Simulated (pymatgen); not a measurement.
# X-ray powder lines of Sr₂CuO₃

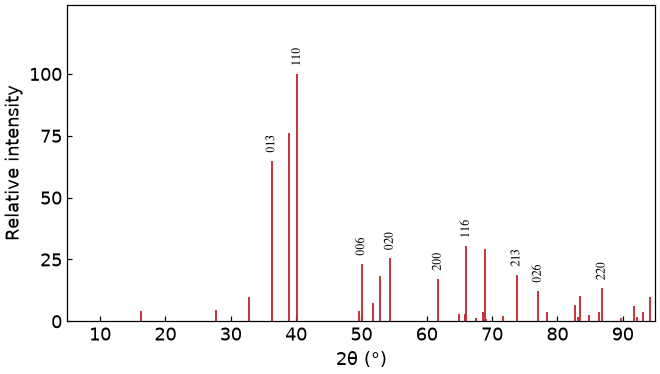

Sr₂CuO₃, orthorhombic, space group Immm (No. 71), a = 3.485 Å, b = 3.912 Å and c = 12.688 Å. What is shown is a simulation from the crystal structure: Co Kα₁ radiation (1.7890 Å), from 5° to 95°, kinematic theory, the atoms at rest. Lines under 0.5 % of the strongest are left out.

The strongest line is (110) at 2θ = 40.21°, which by Bragg's law belongs to a spacing of 2.602 Å. The next strongest, (103) at 38.85°, reaches 76 % of it. The lines (002), (004), (006) and (008) are orders of reflection by the same planes, stacked along the long c axis. Towards low angles the pattern ends with (002) at 16.21°, from planes 6.344 Å apart.

Measured cost: 1.9 s on 1 thread of Arm Neoverse N1, shared host (pymatgen, X-ray powder pattern, Sr2CuO3).
